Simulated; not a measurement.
MgB$_{2}$: elastic-constant calculation (part 1 of 2)

System: MgB$_{2}$ (P6/mmm, 3 atoms in the cell).
Method: DFT, r2SCAN, all-electron LAPW, scalar-relativistic; elastic constants from stresses of strained cells, no spin polarisation.

The structure derives from an entry of the Crystallography Open Database. It belongs to a series of runs on one base structure; here: ions clamped.

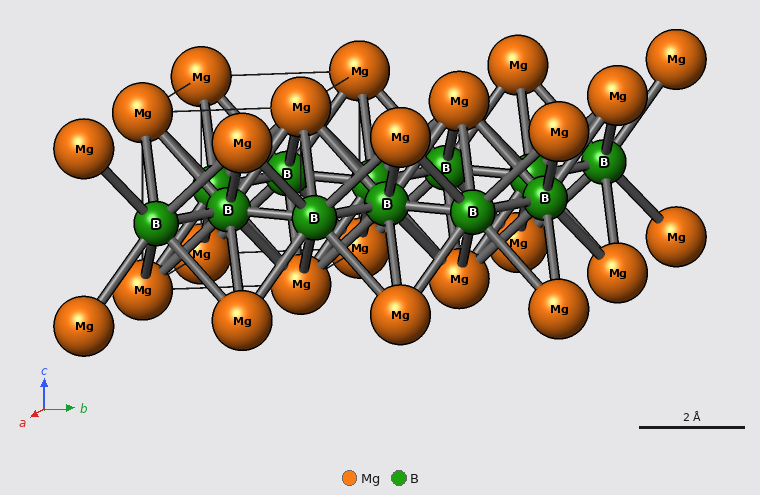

Fig. 1: The input geometry (ball-and-stick view of the cell of the calculation, repeated 2 × 3 × 1, seen slightly off an axis).

Input file:
```yaml
crystal:
  lattice:
    - [3.07004426407, 0.0, 0.0]
    - [-1.53502213204, 2.65873632342, 0.0]
    - [0.0, 0.0, 3.50704769009]
  atoms:
    - { symbol: Mg, position: [0.0, 0.0, 0.0] }
    - { symbol: B, position: [0.333333333333, 0.666666666667, 0.5] }
    - { symbol: B, position: [0.666666666667, 0.333333333333, 0.5] }
kpoints:
  mp_grid: { grid: [14, 14, 10] }
scf:
  occupations: { method: fermi_dirac, width: 0.05 }
hamiltonian:
  xc: r2scan
  pseudopotentials: { kind: all_electron, lapw: { basis_error: 0.001 } }
elastic:
  mode: clamped_ion
  stencil: two_point
  amplitude: 0.005
```

Launch command:
```bash
dft run input.yaml --threads 2 --pin off --max-ram 5120MiB --backend cpu --events-out ev --progress --plain --runs-dir out
```

What the program printed:
```
LAPW: plane waves up to 9.117 Å⁻¹, error target 1.0e-3 eV per atom; small_component_spin mean_spin; B in spheres of 0.860 Å, 5 of its electrons in bands, Dirac shells []; Mg in spheres of 1.067 Å, 10 of its electrons in bands, Dirac shells [] (how accurate: hamiltonian.pseudopotentials.lapw.basis_error, Limitations)
Engine: dft, aarch64-unknown-linux-gnu
Pseudopotentials: kind: all_electron
Pseudopotential: Mg, LAPW, valence charge 10, lapw/all_electron/scalar/gaussian/Mg, Koelling and Harmon's equation, gaussian nucleus
Pseudopotential: B, LAPW, valence charge 5, lapw/all_electron/scalar/gaussian/B, Koelling and Harmon's equation, gaussian nucleus
Functional definition: r2SCAN
  parameter k0 = 0.174
  parameter k1 = 0.065
  parameter a1 = 4.9479
  exchange = r2scan_x(k0 = k0, k1 = k1, a1 = a1)
  correlation = r2scan_c
Crystal: 3 atoms, lattice volume = 28.626 Å³
Basis set: ecut = 316.6882415003819 eV, 365 PW (Γ), exchange–correlation at level 3
Bands: 14, of which v1, the nominal top of the filled ones, is band 10 counted from 1 (9 counted from 0)
Symmetry: 24 space group operations
Space group: P6/mmm (ITA 191), of the structure as read, at distance tolerance 3.1e-5 Å
k-points: 144 of 1960
Non-local potential: Mg, projectors of the file, none
Non-local potential: B, projectors of the file, none
Initial density: superposition of atomic densities (chi_scale 0.1, normalization cell, long waves kept (reshape's long-wave potential 0.00 eV rms))
Initial wavefunctions: plane waves of lowest kinetic energy (no species holds an atomic orbital)
Functional: x = r2scan, c = r2scan; τ floored in thin density (d = 2e-4 eV/Å³)
iter 1 solved again at ethr=1.86e-2 eV; its pass at ethr=1.00e-1 eV (dr2=3.72e0 eV) is discarded
SCF iter   1: F=—  HF=-6809.534635 eV  |F-HF|=—  |Δ(HF+E_count)|=         —  Δρ=8.28e-2  dr2=3.72e0  dr2_τ=7.77e-2  ethr=1.86e-2  ⟨swp⟩=2.0  Hψ=14310  notcnv=0
preconditioner: auto → none  [metal: Δε(μ)=0.040 eV  Ē_g=12.653 eV  σ=0.050 eV  W_gap=0.20  n_scr=8 (ndim 8)  ℏωp=19.6 eV  f_vac=0.000  D(μ)=0.34/eV (n_scr^D=0)  sad-step TF]
SCF iter   2: F=—  HF=-6808.830984 eV  |F-HF|=—  |Δ(HF+E_count)|=   7.04e-1  Δρ=5.47e-2  dr2=1.77e0  dr2_τ=5.58e-3  ethr=1.86e-2  ⟨swp⟩=2.0  Hψ=5478  notcnv=0
iter 3 solved again at ethr=5.25e-4 eV; its pass at ethr=8.85e-3 eV (dr2=1.05e-1 eV) is discarded
SCF iter   3: F=—  HF=-6808.343987 eV  |F-HF|=—  |Δ(HF+E_count)|=   4.87e-1  Δρ=1.59e-2  dr2=1.05e-1  dr2_τ=2.42e-2  ethr=5.25e-4  ⟨swp⟩=2.0  Hψ=10838  notcnv=0
SCF iter   4: F=—  HF=-6808.314260 eV  |F-HF|=—  |Δ(HF+E_count)|=         —  Δρ=1.99e-3  dr2=1.76e-3  dr2_τ=1.92e-4  ethr=5.25e-4  ⟨swp⟩=3.0  Hψ=6234  notcnv=0
the basis was enlarged: its passes take 804.9 KiB over the memory plan, 2 of 2 planned eigensolver slots
SCF iter   5: F=—  HF=-6808.314714 eV  |F-HF|=—  |Δ(HF+E_count)|=   4.54e-4  Δρ=7.91e-4  dr2=3.82e-4  dr2_τ=5.59e-7  ethr=8.82e-6  ⟨swp⟩=3.0  Hψ=5115  notcnv=0
SCF iter   6: F=—  HF=-6808.314710 eV  |F-HF|=—  |Δ(HF+E_count)|=   4.64e-6  Δρ=8.77e-5  dr2=4.02e-6  dr2_τ=6.19e-6  ethr=1.91e-6  ⟨swp⟩=3.0  Hψ=5604  notcnv=0
SCF iter   7: F=—  HF=-6808.314731 eV  |F-HF|=—  |Δ(HF+E_count)|=   2.15e-5  Δρ=3.39e-5  dr2=2.23e-7  dr2_τ=1.34e-8  ethr=2.01e-8  ⟨swp⟩=3.0  Hψ=5607  notcnv=0
SCF iter   8: F=—  HF=-6808.314732 eV  |F-HF|=—  |Δ(HF+E_count)|=   6.85e-7  Δρ=2.34e-6  dr2=2.30e-9  dr2_τ=9.36e-10  ethr=1.12e-9  ⟨swp⟩=3.0  Hψ=5497  notcnv=0
SCF iter   9: F=—  HF=-6808.314732 eV  |F-HF|=—  |Δ(HF+E_count)|=   2.81e-9  Δρ=6.76e-7  dr2=2.60e-10  dr2_τ=1.81e-11  ethr=1.15e-11  ⟨swp⟩=3.0  Hψ=5504  notcnv=0
SCF iter  10: F=—  HF=-6808.314732 eV  |F-HF|=—  |Δ(HF+E_count)|=  2.36e-10  Δρ=4.06e-8  dr2=8.83e-13  dr2_τ=5.30e-14  ethr=1.47e-12 (applied; sched 1.30e-12)  ⟨swp⟩=3.0  Hψ=5494  notcnv=0
SCF iter  11: F=-6808.314732 eV  HF=-6808.314732 eV  |F-HF|=3.64e-12  |Δ(HF+E_count)|=  6.28e-11  Δρ=1.25e-9  dr2=2.41e-16  dr2_τ=1.64e-17  ethr=1.29e-12 (applied; sched 1.00e-12)  ⟨swp⟩=2.0  Hψ=4907  notcnv=0
SCF 1 converged in 11 iterations: F = -6808.314732 eV  dr2 = 2.41e-16
Initial density: handed on by an earlier stage of this run
Initial wavefunctions: those handed on with the density
iter 1 solved again at ethr=7.02e-12 eV; its pass at ethr=1.00e-1 eV (dr2=1.40e-9 eV) is discarded
SCF iter   1: F=—  HF=-6808.314711 eV  |F-HF|=—  |Δ(HF+E_count)|=         —  Δρ=2.47e-6  dr2=1.19e-9  dr2_τ=1.47e-10  ethr=7.02e-12  ⟨swp⟩=5.1  Hψ=11835  notcnv=0
preconditioner: auto → none  [metal: Δε(μ)=0.040 eV  Ē_g=12.079 eV  σ=0.050 eV  W_gap=0.20  n_scr=8 (ndim 8)  ℏωp=19.6 eV  f_vac=0.000  D(μ)=0.80/eV (n_scr^D=2)]
SCF iter   2: F=—  HF=-6808.314732 eV  |F-HF|=—  |Δ(HF+E_count)|=   2.03e-5  Δρ=1.25e-6  dr2=5.68e-10  dr2_τ=7.74e-11  ethr=5.93e-12  ⟨swp⟩=4.0  Hψ=7219  notcnv=0
SCF iter   3: F=—  HF=-6808.314732 eV  |F-HF|=—  |Δ(HF+E_count)|=   2.05e-9  Δρ=7.90e-7  dr2=1.51e-10  dr2_τ=2.53e-11  ethr=2.84e-12  ⟨swp⟩=3.0  Hψ=5448  notcnv=0
SCF iter   4: F=—  HF=-6808.314732 eV  |F-HF|=—  |Δ(HF+E_count)|=   1.15e-9  Δρ=5.30e-7  dr2=5.36e-11  dr2_τ=7.48e-12  ethr=1.47e-12 (applied; sched 1.00e-12)  ⟨swp⟩=3.0  Hψ=5399  notcnv=0
SCF iter   5: F=—  HF=-6808.314732 eV  |F-HF|=—  |Δ(HF+E_count)|=  4.22e-10  Δρ=4.03e-7  dr2=3.14e-11  dr2_τ=3.90e-12  ethr=1.29e-12 (applied; sched 1.00e-12)  ⟨swp⟩=2.0  Hψ=4907  notcnv=0
SCF iter   6: F=—  HF=-6808.314732 eV  |F-HF|=—  |Δ(HF+E_count)|=  2.55e-10  Δρ=3.14e-7  dr2=1.90e-11  dr2_τ=2.34e-12  ethr=1.29e-12 (applied; sched 1.00e-12)  ⟨swp⟩=2.0  Hψ=4907  notcnv=0
SCF iter   7: F=—  HF=-6808.314732 eV  |F-HF|=—  |Δ(HF+E_count)|=  2.45e-10  Δρ=1.83e-7  dr2=6.58e-12  dr2_τ=8.19e-13  ethr=1.29e-12 (applied; sched 1.00e-12)  ⟨swp⟩=2.0  Hψ=4907  notcnv=0
SCF iter   8: F=—  HF=-6808.314732 eV  |F-HF|=—  |Δ(HF+E_count)|=  1.23e-10  Δρ=8.18e-8  dr2=1.31e-12  dr2_τ=1.61e-13  ethr=1.29e-12 (applied; sched 1.00e-12)  ⟨swp⟩=2.0  Hψ=4907  notcnv=0
SCF iter   9: F=—  HF=-6808.314732 eV  |F-HF|=—  |Δ(HF+E_count)|=  3.64e-11  Δρ=3.41e-8  dr2=2.24e-13  dr2_τ=2.87e-14  ethr=1.29e-12 (applied; sched 1.00e-12)  ⟨swp⟩=2.0  Hψ=4907  notcnv=0
SCF iter  10: F=-6808.314732 eV  HF=-6808.314732 eV  |F-HF|=9.09e-13  |Δ(HF+E_count)|=  2.18e-11  Δρ=1.39e-10  dr2=2.15e-18  dr2_τ=2.71e-18  ethr=1.29e-12 (applied; sched 1.00e-12)  ⟨swp⟩=2.0  Hψ=4907  notcnv=0
SCF 2 converged in 10 iterations: F = -6808.314732 eV  dr2 = 2.15e-18
Crystal: 3 atoms, lattice volume = 28.483 Å³
Basis set: ecut = 317.74828705852354 eV, 365 PW (Γ), exchange–correlation at level 3
Symmetry: 8 space group operations
k-points: 342 of 1960
Initial wavefunctions: plane waves of lowest kinetic energy (no species holds an atomic orbital; no wavefunctions were taken with the density)
iter 1 solved again at ethr=6.68e-7 eV; its pass at ethr=1.00e-1 eV (dr2=1.34e-4 eV) is discarded
SCF iter   1: F=—  HF=-6808.313732 eV  |F-HF|=—  |Δ(HF+E_count)|=         —  Δρ=6.49e-4  dr2=1.38e-4  dr2_τ=1.96e-5  ethr=6.68e-7  ⟨swp⟩=5.2  Hψ=42058  notcnv=0
preconditioner: auto → none  [metal: Δε(μ)=0.011 eV  Ē_g=12.122 eV  σ=0.050 eV  W_gap=0.06  n_scr=8 (ndim 8)  ℏωp=19.7 eV  f_vac=0.000  D(μ)=0.81/eV (n_scr^D=2)]
iter 2 solved again at ethr=3.40e-8 eV; its pass at ethr=6.68e-7 eV (dr2=6.79e-6 eV) is discarded
SCF iter   2: F=—  HF=-6808.313695 eV  |F-HF|=—  |Δ(HF+E_count)|=   3.68e-5  Δρ=1.90e-4  dr2=6.75e-6  dr2_τ=2.29e-6  ethr=3.40e-8  ⟨swp⟩=2.0  Hψ=22030  notcnv=0
SCF iter   3: F=—  HF=-6808.313716 eV  |F-HF|=—  |Δ(HF+E_count)|=   2.14e-5  Δρ=6.09e-5  dr2=6.70e-7  dr2_τ=2.51e-7  ethr=3.37e-8  ⟨swp⟩=3.0  Hψ=13005  notcnv=0
SCF iter   4: F=—  HF=-6808.313717 eV  |F-HF|=—  |Δ(HF+E_count)|=   7.25e-7  Δρ=1.55e-5  dr2=3.61e-8  dr2_τ=8.44e-9  ethr=3.35e-9  ⟨swp⟩=3.0  Hψ=13080  notcnv=0
SCF iter   5: F=—  HF=-6808.313717 eV  |F-HF|=—  |Δ(HF+E_count)|=   1.01e-7  Δρ=2.79e-6  dr2=1.66e-9  dr2_τ=4.49e-11  ethr=1.81e-10  ⟨swp⟩=3.0  Hψ=13073  notcnv=0
SCF iter   6: F=—  HF=-6808.313717 eV  |F-HF|=—  |Δ(HF+E_count)|=   2.79e-9  Δρ=2.40e-7  dr2=1.06e-11  dr2_τ=5.29e-11  ethr=8.28e-12  ⟨swp⟩=3.0  Hψ=13080  notcnv=0
SCF iter   7: F=—  HF=-6808.313717 eV  |F-HF|=—  |Δ(HF+E_count)|=  1.64e-11  Δρ=7.68e-8  dr2=8.12e-13  dr2_τ=1.87e-12  ethr=1.33e-12 (applied; sched 1.00e-12)  ⟨swp⟩=2.0  Hψ=11674  notcnv=0
SCF iter   8: F=-6808.313717 eV  HF=-6808.313717 eV  |F-HF|=2.73e-12  |Δ(HF+E_count)|=  7.37e-11  Δρ=1.18e-8  dr2=2.16e-14  dr2_τ=9.14e-16  ethr=1.29e-12 (applied; sched 1.00e-12)  ⟨swp⟩=2.0  Hψ=11670  notcnv=0
SCF 3 converged in 8 iterations: F = -6808.313717 eV  dr2 = 2.16e-14
Crystal: 3 atoms, lattice volume = 28.769 Å³
Basis set: ecut = 315.63699301703764 eV, 365 PW (Γ), exchange–correlation at level 3
iter 1 solved again at ethr=7.52e-7 eV; its pass at ethr=1.00e-1 eV (dr2=1.50e-4 eV) is discarded
SCF iter   1: F=—  HF=-6808.313725 eV  |F-HF|=—  |Δ(HF+E_count)|=         —  Δρ=6.52e-4  dr2=1.42e-4  dr2_τ=1.92e-5  ethr=7.52e-7  ⟨swp⟩=5.2  Hψ=41888  notcnv=0
preconditioner: auto → none  [metal: Δε(μ)=0.029 eV  Ē_g=12.037 eV  σ=0.050 eV  W_gap=0.15  n_scr=8 (ndim 8)  ℏωp=19.6 eV  f_vac=0.000  D(μ)=0.78/eV (n_scr^D=2)]
iter 2 solved again at ethr=3.47e-8 eV; its pass at ethr=7.12e-7 eV (dr2=6.93e-6 eV) is discarded
SCF iter   2: F=—  HF=-6808.313687 eV  |F-HF|=—  |Δ(HF+E_count)|=   3.87e-5  Δρ=1.91e-4  dr2=6.88e-6  dr2_τ=2.18e-6  ethr=3.47e-8  ⟨swp⟩=2.0  Hψ=22015  notcnv=0
SCF iter   3: F=—  HF=-6808.313709 eV  |F-HF|=—  |Δ(HF+E_count)|=   2.26e-5  Δρ=5.88e-5  dr2=6.07e-7  dr2_τ=2.27e-7  ethr=3.44e-8  ⟨swp⟩=3.0  Hψ=13004  notcnv=0
SCF iter   4: F=—  HF=-6808.313710 eV  |F-HF|=—  |Δ(HF+E_count)|=   7.24e-7  Δρ=1.43e-5  dr2=3.07e-8  dr2_τ=8.64e-9  ethr=3.03e-9  ⟨swp⟩=3.0  Hψ=13063  notcnv=0
SCF iter   5: F=—  HF=-6808.313710 eV  |F-HF|=—  |Δ(HF+E_count)|=   1.01e-7  Δρ=2.41e-6  dr2=1.25e-9  dr2_τ=4.41e-11  ethr=1.54e-10  ⟨swp⟩=3.0  Hψ=13075  notcnv=0
SCF iter   6: F=—  HF=-6808.313710 eV  |F-HF|=—  |Δ(HF+E_count)|=   8.11e-9  Δρ=2.73e-7  dr2=1.63e-11  dr2_τ=1.06e-10  ethr=6.24e-12  ⟨swp⟩=3.0  Hψ=13082  notcnv=0
SCF iter   7: F=—  HF=-6808.313710 eV  |F-HF|=—  |Δ(HF+E_count)|=  5.55e-11  Δρ=8.37e-8  dr2=9.66e-13  dr2_τ=9.49e-13  ethr=1.36e-12 (applied; sched 1.00e-12)  ⟨swp⟩=3.0  Hψ=12066  notcnv=0
SCF iter   8: F=-6808.313710 eV  HF=-6808.313710 eV  |F-HF|=3.64e-12  |Δ(HF+E_count)|=  8.73e-11  Δρ=1.09e-8  dr2=2.33e-14  dr2_τ=1.22e-15  ethr=1.29e-12 (applied; sched 1.00e-12)  ⟨swp⟩=2.0  Hψ=11671  notcnv=0
SCF 4 converged in 8 iterations: F = -6808.313710 eV  dr2 = 2.33e-14
Basis set: ecut = 317.7482870585234 eV, 365 PW (Γ), exchange–correlation at level 3
iter 1 solved again at ethr=6.65e-8 eV; its pass at ethr=1.00e-1 eV (dr2=1.33e-5 eV) is discarded
```

Time and hardware: the r2SCAN elastic-constant run behind this (3 atoms in its input) needed 2.3 min of wall time on 2 threads of Arm Neoverse V1, with a peak memory of 1 GiB. The host was shared, so the time is rough. The program was a development build.
